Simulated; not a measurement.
# AgI: p-type power factor against doping

AgI in the cubic space group F4̄3m, a = 6.348 Å, at 300 K. Bands from the unnamed code (PBE and spin–orbit coupling, 16 × 16 × 16 k-points) were interpolated to a fine mesh. The Boltzmann equation is solved for rigid bands with a constant relaxation time τ. The cell was relaxed with LDA.

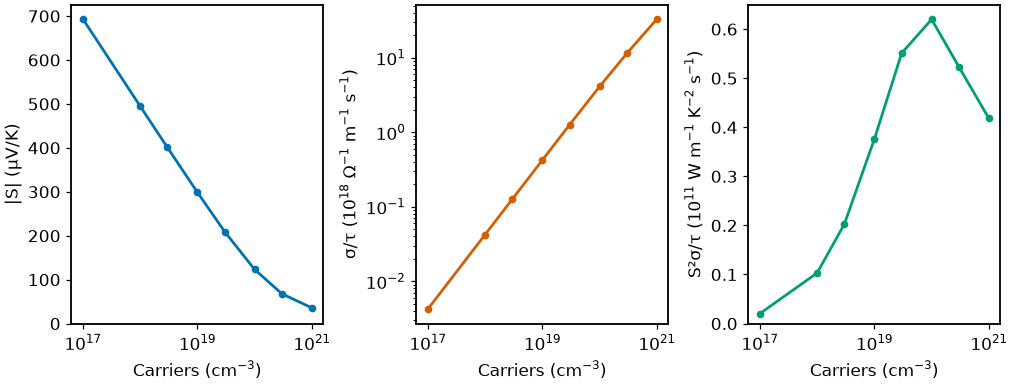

More holes conduct better but lower |S|; S²σ weighs the two. Of the dopings shown, 10²⁰ cm⁻³ gives the largest S²σ/τ, 6.20 × 10¹⁰ W m⁻¹ K⁻² s⁻¹, with |S| = 123 µV/K. To turn this into a power factor one needs τ, which these bands don't give: with τ = 10 fs it would be 6.2 µW cm⁻¹ K⁻². Whether the crystal can be doped that far is another question.

Values given without a source come from calculations.

Wall times in the study that this comes from, which may hold more runs than are used here (unnamed code, PBE, spin-orbit, AgI, 2 atoms, k-mesh 8×8×8, cutoff 420 eV), all on 2 threads of Arm Neoverse V2, shared host:

| run | dense mesh | runs | wall time |
| --- | --- | --- | --- |
| SCF | – | 2 | 13 to 14 s each |
| SCF, dense-mesh levels and bands, from a saved state | 16×16×16 | 1 | 69 s |
| SCF and states at listed k-points, from a saved state | – | 1 | 44 s |
